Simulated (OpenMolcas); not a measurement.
# Run report: Mn⁴⁺, multiconfigurational calculation

- system: Mn⁴⁺, among 2 point charges of −1 e at 1.61 Å, linear (D∞h), whose field is part of the energies.
- method: state-averaged SS-CASPT2, IPEA shift 0.25, imaginary shift 0.1 hartree, closed shells 3s 3p correlated, active space 3 electrons in the shell 3d, basis ANO-RCC-VDZP, DKH2 scalar Hamiltonian, spin-orbit coupling by RASSI with atomic mean-field integrals (OpenMolcas)

## Input
```
&GATEWAY
Coord
1

Mn 0.0 0.0 0.0
Basis=ANO-RCC-VDZP
Group=XYZ
NoMove
AngMom=0.0 0.0 0.0
AMFI
XField
1 Angstrom 0
0.000000 0.000000 1.610000 -1.000000
&SEWARD
&RASSCF
FileOrb=start.orb
Symmetry=1
Spin=4
nActEl=3 0 0
Inactive=3 6
Ras2=5 0
CIRoot=10 10 1
SDav=10
CIMx=300
Iter=120 100
PrWF=0.3
OrbListing=Nothing
MaxOrb=0
>>> COPY $Project.JobIph JOB001
&RASSCF
FileOrb=start.orb
Symmetry=1
Spin=2
nActEl=3 0 0
Inactive=3 6
Ras2=5 0
CIRoot=40 40 1
SDav=40
CIMx=300
Iter=120 100
PrWF=0.3
OrbListing=Nothing
MaxOrb=0
>>> COPY $Project.JobIph JOB002
&RASSI
NrOfJobIphs=2 10 40
1 2 3 4 5 6 7 8 9 10
1 2 3 4 5 6 7 8 9 10 11 12 13 14 15 16 17 18 19 20 21 22 23 24 25 26 27
28 29 30 31 32 33 34 35 36 37 38 39 40
IphNames
JOB001
JOB002
EJob
SpinOrbit
DIPRint=1.0
SOCoupling=1000.0
Subsets=2
Property=9
'ANGMOM' 1 'ANGMOM' 2 'ANGMOM' 3 'MLTPL  1' 1 'MLTPL  1' 2 'MLTPL  1' 3
'AMFI' 1 'AMFI' 2 'AMFI' 3
SOProperty=3
'ANGMOM' 1 'ANGMOM' 2 'ANGMOM' 3
>>> COPY JOB001 $Project.JobIph
&CASPT2
Multistate=10 1 2 3 4 5 6 7 8 9 10
NoMult
Frozen=2 3
IPEA=0.25
Imaginary=0.1
MaxIter=60
WThr=0.0 0.3 0.05
PrWF=0.5
NoMix
>>> COPY JOB002 $Project.JobIph
&CASPT2
Multistate=40 1 2 3 4 5 6 7 8 9 10 11 12 13 14 15 16 17 18 19 20 21 22
23 24 25 26 27 28 29 30 31 32 33 34 35 36 37 38 39 40
NoMult
Frozen=2 3
IPEA=0.25
Imaginary=0.1
MaxIter=60
WThr=0.0 0.3 0.05
PrWF=0.5
NoMix
```

The file start.orb holds starting orbitals from an earlier step. A driver script formed the levels outside the program, from RASSI's spin-orbit matrix and the CASPT2 energies (for multi-state variants, the effective Hamiltonian), averaged over the components of each term or state. The log and the time are those of the CASPT2 step.

Hardware: 1 CPU thread, shared host.

Run as:
```bash
OMP_NUM_THREADS=1 MOLCAS_MEM=1689 MOLCAS_PROJECT=a pymolcas a.inp > a.log  # once for each step of the input, in one work folder
```

## Output (extracts)
```
--- CASPT2 ---
Orbital specifications:
      -----------------------

      Symmetry species                           1   2
                                                ag  au
      Frozen orbitals                            2   3
      Inactive orbitals                          1   3
      Active orbitals                            5   0
      Secondary orbitals                         7  13
      Deleted orbitals                           0   0
      Number of basis functions                 15  19
Type of calculation                        SS-CASPT2
      Fock operator                              state-specific
      IPEA shift                                 0.25
      Real shift                                 0.00
      Imaginary shift                            0.10
      The input orbitals will be transformed to quasi-canonical
Reference energy:       -1156.1963468458
      E2 (Non-variational):      -0.2305811784
      Shift correction:          -0.0000551282
      E2 (Variational):          -0.2306363066
      Total energy:           -1156.4269831525
      Residual norm:              0.0000002539
      Reference weight:           0.96703
      Contributions to the CASPT2 correlation energy
      Active & Virtual Only:         -0.0122886503
      One Inactive Excited:          -0.1005571155
      Two Inactive Excited:          -0.1177354126
Reference energy:       -1156.1963468458
      E2 (Non-variational):      -0.2305811783
      Shift correction:          -0.0000551282
      E2 (Variational):          -0.2306363065
      Total energy:           -1156.4269831523
      Residual norm:              0.0000002539
      Reference weight:           0.96703
      Contributions to the CASPT2 correlation energy
      Active & Virtual Only:         -0.0122886498
      One Inactive Excited:          -0.1005571156
      Two Inactive Excited:          -0.1177354129
::    CASPT2 Root  1     Total energy:  -1156.42698315
::    CASPT2 Root  2     Total energy:  -1156.42698315
::    CASPT2 Root  3     Total energy:  -1156.42148391
::    CASPT2 Root  4     Total energy:  -1156.41775363
::    CASPT2 Root  5     Total energy:  -1156.41775363
::    CASPT2 Root  6     Total energy:  -1156.40343131
::    CASPT2 Root  7     Total energy:  -1156.40343134
::    CASPT2 Root  8     Total energy:  -1156.34623101
::    CASPT2 Root  9     Total energy:  -1156.34623101
::    CASPT2 Root 10     Total energy:  -1156.30250638
--- CASPT2 ---
Orbital specifications:
      -----------------------

      Symmetry species                           1   2
                                                ag  au
      Frozen orbitals                            2   3
      Inactive orbitals                          1   3
      Active orbitals                            5   0
      Secondary orbitals                         7  13
      Deleted orbitals                           0   0
      Number of basis functions                 15  19
Type of calculation                        SS-CASPT2
      Fock operator                              state-specific
      IPEA shift                                 0.25
      Real shift                                 0.00
      Imaginary shift                            0.10
      The input orbitals will be transformed to quasi-canonical
Reference energy:       -1156.1037145290
      E2 (Non-variational):      -0.2386287385
      Shift correction:          -0.0000628304
      E2 (Variational):          -0.2386915690
      Total energy:           -1156.3424060980
      Residual norm:              0.0000002846
      Reference weight:           0.96497
      Contributions to the CASPT2 correlation energy
      Active & Virtual Only:         -0.0137438753
      One Inactive Excited:          -0.1058921842
      Two Inactive Excited:          -0.1189926790
Reference energy:       -1156.1037145290
      E2 (Non-variational):      -0.2386378578
      Shift correction:          -0.0000628066
      E2 (Variational):          -0.2387006645
      Total energy:           -1156.3424151935
      Residual norm:              0.0000002805
      Reference weight:           0.96497
      Contributions to the CASPT2 correlation energy
      Active & Virtual Only:         -0.0137424979
      One Inactive Excited:          -0.1059017640
      Two Inactive Excited:          -0.1189935960
::    CASPT2 Root  1     Total energy:  -1156.34240610
::    CASPT2 Root  2     Total energy:  -1156.34241519
::    CASPT2 Root  3     Total energy:  -1156.33995755
::    CASPT2 Root  4     Total energy:  -1156.33995844
::    CASPT2 Root  5     Total energy:  -1156.33486076
::    CASPT2 Root  6     Total energy:  -1156.33489056
::    CASPT2 Root  7     Total energy:  -1156.32887157
::    CASPT2 Root  8     Total energy:  -1156.32887118
::    CASPT2 Root  9     Total energy:  -1156.33295952
::    CASPT2 Root 10     Total energy:  -1156.33295952
::    CASPT2 Root 11     Total energy:  -1156.32842527
::    CASPT2 Root 12     Total energy:  -1156.32291318
::    CASPT2 Root 13     Total energy:  -1156.32291318
::    CASPT2 Root 14     Total energy:  -1156.31921636
::    CASPT2 Root 15     Total energy:  -1156.30762324
::    CASPT2 Root 16     Total energy:  -1156.30761940
::    CASPT2 Root 17     Total energy:  -1156.31380077
::    CASPT2 Root 18     Total energy:  -1156.30048812
::    CASPT2 Root 19     Total energy:  -1156.30049324
::    CASPT2 Root 20     Total energy:  -1156.29073438
::    CASPT2 Root 21     Total energy:  -1156.29072614
::    CASPT2 Root 22     Total energy:  -1156.28558114
::    CASPT2 Root 23     Total energy:  -1156.28674223
::    CASPT2 Root 24     Total energy:  -1156.28674223
::    CASPT2 Root 25     Total energy:  -1156.28478991
::    CASPT2 Root 26     Total energy:  -1156.28478991
::    CASPT2 Root 27     Total energy:  -1156.27656750
::    CASPT2 Root 28     Total energy:  -1156.27656586
::    CASPT2 Root 29     Total energy:  -1156.22879295
::    CASPT2 Root 30     Total energy:  -1156.22875958
```

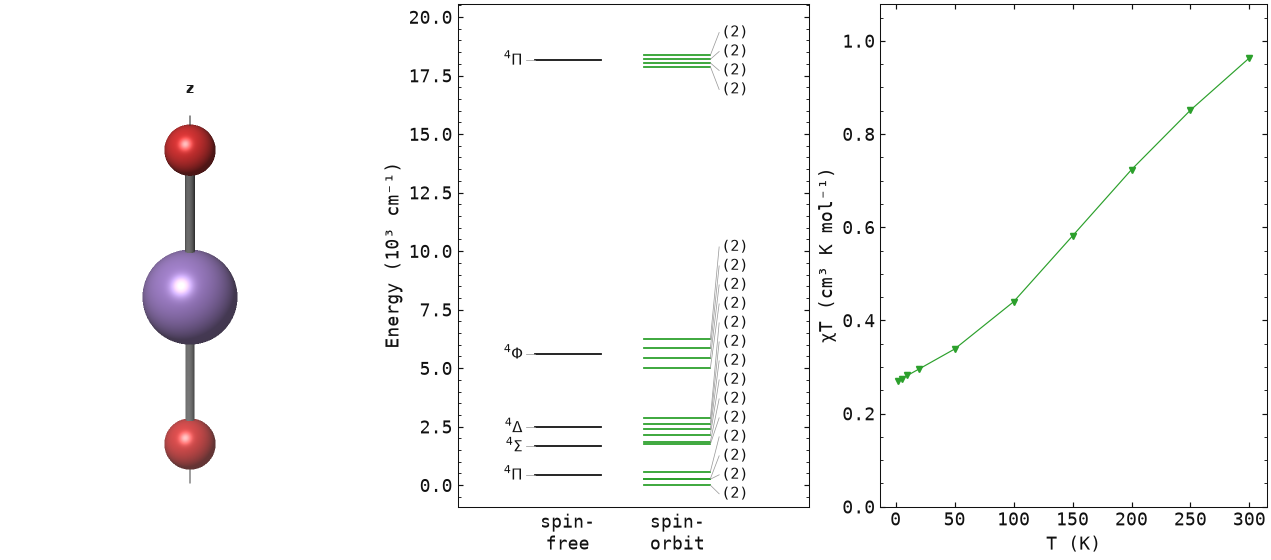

Figure 1. Mn⁴⁺ (3d³) among 2 point charges of −1 e at 1.61 Å, arranged as: linear (D∞h), with its levels and susceptibility. Labels give the representation in O, Td, D4 or D3 as the site allows (double group for half-integer spin) where it could be assigned and, in brackets, the degeneracy; spin-free states, where drawn, share the zero of the spin-orbit levels. Powder susceptibility by Van Vleck's formula. The ground level is a Kramers doublet, 100 % from states of spin multiplicity 4. Its principal g values are 1.45, 1.45 and 2.09. The next level lies at 255 cm⁻¹. The lowest spin-free state is ⁴Π, from the free-ion F term; of the same spin there follow at 1,210 cm⁻¹ (⁴Σ), 2,030 cm⁻¹ (⁴Δ) and 5,170 cm⁻¹ (⁴Φ) above it. χT is 0.271 cm³ K mol⁻¹ at 2 K and 0.964 at 300 K, an effective moment of 2.78 μB.

## Key numbers

| quantity | value |
| --- | --- |
| outcome | converged |
| energy of the lowest spin-free term | −1156.42698 hartree |
| energy of the lowest spin-orbit level | −1156.42905 hartree |
| CASPT2 correlation energy | −0.2306 hartree |
| largest spread among components of a term | 7.3 cm⁻¹ |
| lowest reference weight | 0.960 |
| wall time | 2.6 s |

## Remarks

To bear in mind: point charges lack covalency, field too small at true ligand charges.
